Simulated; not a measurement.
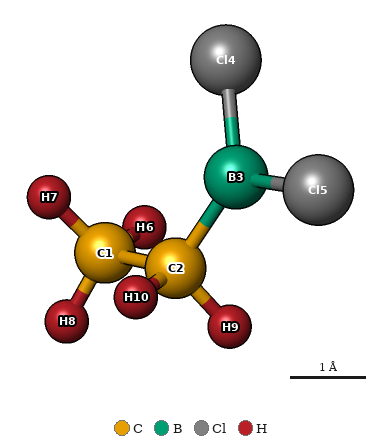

*The structure (ball-and-stick view, seen at a tilt; atoms are numbered from 1 in the order of the input).*

# Run report: C2H5BCl2, single-point calculation

The run: single-point calculation of C2H5BCl2. Method and program: RKS PBE0-D4/def2-TZVPP.

The geometry comes from this level: PBE0-D4/def2-TZVP.

**The input**
```yaml
crystal:
  periodic: [false, false, false]
  atoms:
    - {symbol: C, position_ang: [-0.583364, -0.670951, 0.897651]}
    - {symbol: C, position_ang: [0.477296, 0.210286, 0.255261]}
    - {symbol: B, position_ang: [0.296221, 0.581080, -1.245631]}
    - {symbol: Cl, position_ang: [-1.060922, 0.021570, -2.196355]}
    - {symbol: Cl, position_ang: [1.482188, 1.597002, -2.043075]}
    - {symbol: H, position_ang: [-0.660335, -1.634372, 0.389698]}
    - {symbol: H, position_ang: [-1.568956, -0.203274, 0.852632]}
    - {symbol: H, position_ang: [-0.352325, -0.863766, 1.947236]}
    - {symbol: H, position_ang: [1.472233, -0.247280, 0.344775]}
    - {symbol: H, position_ang: [0.580967, 1.158304, 0.800708]}
basis:
  gaussian: {orbitals: def2-TZVPP}
hamiltonian: {xc: pbe0, dispersion: d4}
output: {orbitals: {seedname: orbitals}}
```

Hardware: 4 threads of Arm Neoverse V1, 23 GiB of memory available, shared host.

Command:
```bash
dft run in.yaml --threads 4 --pin off --events-out ev --progress --plain --max-ram 10444MiB
```

**What the program printed**
```
Functional definition: PBE0
  name "PBE0"
  cite "Adamo & Barone, J. Chem. Phys. 110, 6158 (1999) doi:10.1063/1.478522"
  cite "Perdew, Burke & Ernzerhof, Phys. Rev. Lett. 77, 3865 (1996) doi:10.1103/PhysRevLett.77.3865"
  parent pbe
  parameter a = 0.25
  parameter kappa = 0.804
  parameter beta = 0.06672455060314922
  exchange = (1 - a)*pbe_x(kappa = kappa, mu = beta*pi^2/3) + a*exact_x
  correlation = pbe_c(beta = beta)
1474 factors; their error is unknown
mean field evaluation 1: about -27862.2034 eV, gradient 5.7e1 eV
mean field evaluation 2: about -27858.0946 eV, gradient 6.8e1 eV
mean field evaluation 4: about -27869.7054 eV, gradient 3.6e0 eV
mean field evaluation 8: about -27869.7345 eV, gradient 3.1e-2 eV
mean field evaluation 16: about -27869.7888 eV, gradient 3.3e-5 eV
mean field -27869.78880692 eV, -1024.1958478331 hartree, gradient 3.3e-5 eV, S^2 0.000000; 0 other end points of the search recorded, 0 dependent functions left out
reference -27869.78883860 eV, -1024.1958489972 hartree; 28, 28 occupied and 219, 219 virtual orbitals, 1474 factors
Total energy: -27869.98842793 eV, -1024.2031837698 hartree
```

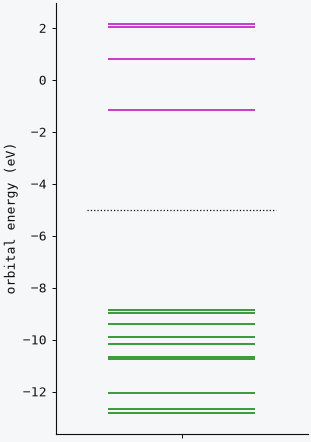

*Orbital energies near the frontier; the dotted line parts filled from empty levels, and levels within 0.02 eV of each other stand side by side.*

Highest filled −8.87 eV, lowest empty −1.17 eV, 7.70 eV apart.

**Results in brief**

| quantity | value |
| --- | --- |
| outcome | converged |
| total energy | −27869.9884 eV |
| mean-field energy | −27869.7888 eV |
| dispersion energy | −0.1996 eV |
| SCF solution under orbital rotations | stable |
| HOMO | −8.87 eV |
| LUMO | −1.17 eV |
| wall time | 3.2 s (CPU time 12 s) |
| peak memory | 0.64 GiB |
